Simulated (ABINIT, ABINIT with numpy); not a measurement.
# AlN (scaled on purpose to 0.96 of the tabulated volume): electron–phonon self-energy of the band edges in ABINIT, part 3 of 3

Aim: the zero-point and thermal shift of the gap of AlN (scaled on purpose to 0.96 of the tabulated volume) in non-adiabatic Allen–Heine–Cardona theory.

ABINIT 10.8.3; DFT LDA, scalar-relativistic, plane waves, PseudoDojo norm-conserving pseudopotentials.

So far. Step 9 (The electron–phonon self-energy, k-mesh 24×24×24, fine …): On the mass shell the zero-point shift moves by +10 meV from the mesh before.

### Step 10. Self-energy on 24×24×24, no Fröhlich term, k-mesh 24×24×24, fine mesh 24×24×24

File eph_q24-nofrohl.abi:

```
# electron-phonon self-energy
optdriver 7
eph_task 4
getddb_filepath "merged_DDB"
getdvdb_filepath "merged_DVDB"
getwfk_filepath "nscf24_14o_WFK"
getpot_filepath "gso_POT"
ddb_ngqpt 4 4 4
eph_ngqpt_fine 24 24 24
eph_stern 1
eph_intmeth 1
zcut 0.01 eV
tmesh 0.0 100.0 9
gw_qprange 0
symsigma 1
eph_frohl_ntheta 0
nfreqsp 241
freqspmax 2.4 eV
prtphdos 0
mixprec 1
boxcutmin 1.1
tolwfr 1.0d-14

# basis, mesh and filling
ecut 42.0
ngkpt 24 24 24
nshiftk 1
shiftk 0.0 0.0 0.0
istwfk *1
occopt 1
nband 14
nstep 100
diemac 9.0
prtebands 0
prtgsr 0

# cell and atoms
acell 5.363716467 5.363716467 5.363716467
rprim 
    -0.7071067812 0.0 0.7071067812
    0.0 0.7071067812 0.7071067812
    -0.7071067812 0.7071067812 0.0
ntypat 2
znucl 13 7
natom 2
typat 1 2
xred 
    0.5 0.5 0.5
    0.0 0.0 0.0
pp_dirpath "./pseudo"
pseudos "Al.upf, N.upf"
```

The run is started by

```console
> OMP_NUM_THREADS=1 mpirun -n 4 abinit eph_q24-nofrohl.abi > eph_q24-nofrohl.log
```

What it wrote:

```text
- input  file    -> eph_q24-nofrohl.abi
- output file    -> eph_q24-nofrohl.abo
- root for input  files -> eph_q24-nofrohli
- root for output files -> eph_q24-nofrohlo

 Symmetries : space group Fm -3 m (#225); Bravais cF (face-center cubic)
================================================================================
 Values of the parameters that define the memory need of the present run
     intxc =       0    ionmov =       0      iscf =       7    lmnmax =       6
     lnmax =       6     mgfft =      18  mpssoang =       3    mqgrid =    3001
[...]
tolwfr      1.00000000E-14
            tmesh      0.00000000E+00  1.00000000E+02  9.00000000E+00
            typat      1  2
           xangst     -2.0070211415E+00  2.0070211415E+00  2.0070211415E+00
[...]
xcart     -3.7927202862E+00  3.7927202862E+00  3.7927202862E+00
                       0.0000000000E+00  0.0000000000E+00  0.0000000000E+00
             xred      5.0000000000E-01  5.0000000000E-01  5.0000000000E-01
                       0.0000000000E+00  0.0000000000E+00  0.0000000000E+00
             zcut      3.67493222E-04 Hartree
            znucl       13.00000    7.00000

================================================================================
```

The job ended after 71 s (4 MPI ranks of Arm Neoverse V2, shared host; peak memory 0.15 GiB; 4.8 min of CPU time).

This step gave:

| Property | Result |
| --- | --- |
| zero-point shift, linearised | -197 meV |
| zero-point shift on the mass shell | -266 meV |
| valence shift | 145 meV, on the mass shell, 0 K |
| conduction shift | -121 meV, on the mass shell, 0 K |
| gap shift at 300 K | -294 meV |

Bands 1 to 4 are filled; E_QP and Z are left blank where the level sits near a pole and the linearised equation fails. Self energy, by row:

```
T (K)   k1   k2  k3  band  E_KS (eV)  E_QP (eV)  E_QP - E_KS (eV)  Re Sigma(E_KS) (eV)  Im Sigma(E_KS) (eV)      Z  Fan-Migdal (eV)  Debye-Waller (eV)
    0    0    0   0     2      9.744      9.839             0.095                0.145               -0.005  0.653            -2.63              2.775
    0    0    0   0     3      9.744      9.839             0.095                0.145               -0.005  0.653            -2.63              2.775
    0    0    0   0     4      9.744      9.839             0.095                0.145               -0.005  0.653            -2.63              2.775
    0    0    0   0     5      15.84          -                 -               -0.252               -0.018      -           -0.589              0.337
  300    0    0   0     2      9.744      9.843             0.099                0.156                -0.01  0.633           -3.408              3.565
  300    0    0   0     3      9.744      9.843             0.099                0.156                -0.01  0.633           -3.408              3.565
  300    0    0   0     4      9.744      9.843             0.099                0.156                -0.01  0.633           -3.408              3.565
  300    0    0   0     5      15.84          -                 -               -0.294               -0.022      -           -0.738              0.445
  600    0    0   0     2      9.744      9.873             0.129                0.194               -0.033  0.665           -5.367               5.56
  600    0    0   0     3      9.744      9.873             0.129                0.194               -0.033  0.665           -5.367               5.56
  600    0    0   0     4      9.744      9.873             0.129                0.194               -0.033  0.665           -5.367               5.56
  600    0    0   0     5      15.84      15.37            -0.463                -0.45               -0.046  1.029           -1.155              0.705
    0  0.5  0.5   0     3       6.88      6.938             0.058                0.083               -0.164  0.702           -1.798              1.881
    0  0.5  0.5   0     4       6.88      6.938             0.058                0.083               -0.164  0.702           -1.798              1.881
    0  0.5  0.5   0     5      14.44      14.33            -0.102               -0.121               -0.002   0.84           -0.246              0.125
  300  0.5  0.5   0     3       6.88      6.932             0.052                0.077               -0.186  0.681           -2.343               2.42
  300  0.5  0.5   0     4       6.88      6.932             0.052                0.077               -0.186  0.681           -2.343               2.42
  300  0.5  0.5   0     5      14.44          -                 -               -0.138               -0.009      -           -0.329              0.192
  600  0.5  0.5   0     3       6.88          -                 -                0.071               -0.256      -           -3.706              3.777
  600  0.5  0.5   0     4       6.88          -                 -                0.071               -0.256      -           -3.706              3.777
  600  0.5  0.5   0     5      14.44          -                 -               -0.191               -0.066      -           -0.521               0.33
```

Non-adiabatic Allen-Heine-Cardona theory, fixed cell. The shift of the fundamental gap, on the mass shell by temperature:

```
temperature (K)  shift of the fundamental gap, on the mass shell (meV)
              0                                                   -266
            100                                                   -268
            200                                                   -277
            300                                                   -294
            400                                                   -319
            500                                                   -350
            600                                                   -385
            700                                                   -422
            800                                                   -461
```

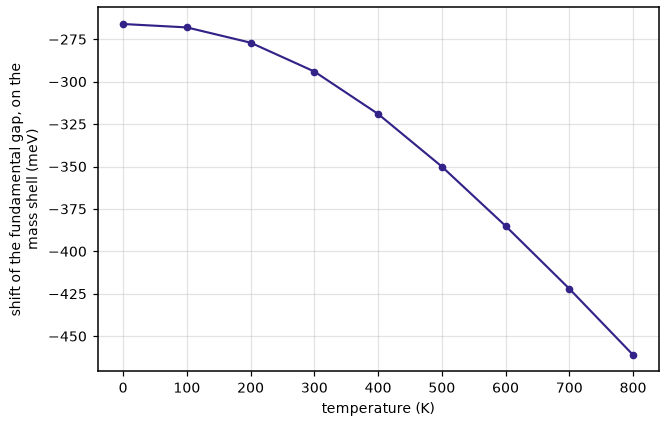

Shift of the fundamental gap, on the mass shell, plotted against temperature.

This run: without the analytic Froehlich term at the zone centre.

The two runs compared:

```
                                      quantity  this run  reference run on the same mesh  difference
      zero-point shift on the mass shell (meV)      -266                            -351          85
   valence shift (meV, on the mass shell, 0 K)       145                             187         -42
conduction shift (meV, on the mass shell, 0 K)      -121                            -164          43
                      gap shift at 300 K (meV)      -294                            -378          84
```

The two runs differ clearly in the conduction shift: -121 meV, on the mass shell, 0 K against -164 meV, on the mass shell, 0 K.

### Step 11. Convergence with the mesh

This step: DFT LDA, scalar-relativistic, plane waves, PseudoDojo norm-conserving pseudopotentials (ABINIT with numpy post-processing).

Hardware: a CPU of Arm Neoverse V2, shared host.

Fundamental gap on each mesh; potentials interpolated from the coarse mesh. Series, by row:

```
mesh of the sum  Kohn-Sham gap (eV)  zero-point shift, linearised quasiparticle equation (meV)  zero-point shift on the mass shell (meV)  the same without the Froehlich term at the zone centre (meV)  shift at 300 K on the mass shell (meV)  CPU time with the phonons (s)
          4x4x4               4.692                                                       -588                                      -621                                                          -114                                    -639                           1315
          8x8x8               4.692                                                       -381                                      -427                                                          -174                                    -452                           1336
       16x16x16               4.692                                                       -287                                      -361                                                          -234                                    -388                           1449
       24x24x24               4.692                                                       -259                                      -351                                                          -266                                    -378                           1718
```

### Step 12. What came out

```
Kohn–Sham gap                                     : 4.69 eV
zero-point shift of the gap, 4×4×4 wavevectors    : -621 meV on the mass shell, -588 meV linearised
zero-point shift of the gap, 8×8×8 wavevectors    : -427 meV on the mass shell, -381 meV linearised
zero-point shift of the gap, 16×16×16 wavevectors : -361 meV on the mass shell, -287 meV linearised
zero-point shift of the gap, 24×24×24 wavevectors : -351 meV on the mass shell, -259 meV linearised
shift at 300 K, densest mesh                      : -378 meV
```

In words: Zero-point motion shifts the gap of AlN (scaled on purpose to 0.96 of the tabulated volume) by -351 meV on the densest mesh, 7 % of the Kohn–Sham gap, and heating to 300 K adds -27 meV. The cell is of space group Fm-3m, at a pressure of -2 GPa at this level. On the densest mesh the valence top moves by +187 meV and the conduction bottom by -164 meV at 0 K. The last refinement of the mesh changed the shift by +10 meV, which is small against the shift. A quasiparticle weight far from one shows that the linearised equation is unreliable here; the on-shell value is the steadier one. The Fröhlich pole makes the plain sum converge as a + b/N at large N. The last two meshes, N = 16 and 24, extrapolate to a = -330 meV, against -351 meV with the analytic term on the densest mesh; coarser meshes do not yet follow the law. Without the analytic Fröhlich term at the zone centre the densest mesh gives -266 meV against -351 meV with it. The difference is the size of the analytic term on this mesh. Thermal expansion and anharmonic terms are left out, and cutoffs and meshes are modest. On the mass shell means the self-energy taken at the Kohn–Sham level; linearised means that value times the weight Z.

[Launcher and loader lines and one remark on files are left out of these logs.]

[Logs are printed without paths, hosts, clocks, repeated set-up lines and the standing remarks that a program may print on its own settings, such as how far it seeks lower states.]

[Hosts, paths, dates, database ids (printed as entryN), source tags and the programs' standing remarks are cut or masked in the printed files.]
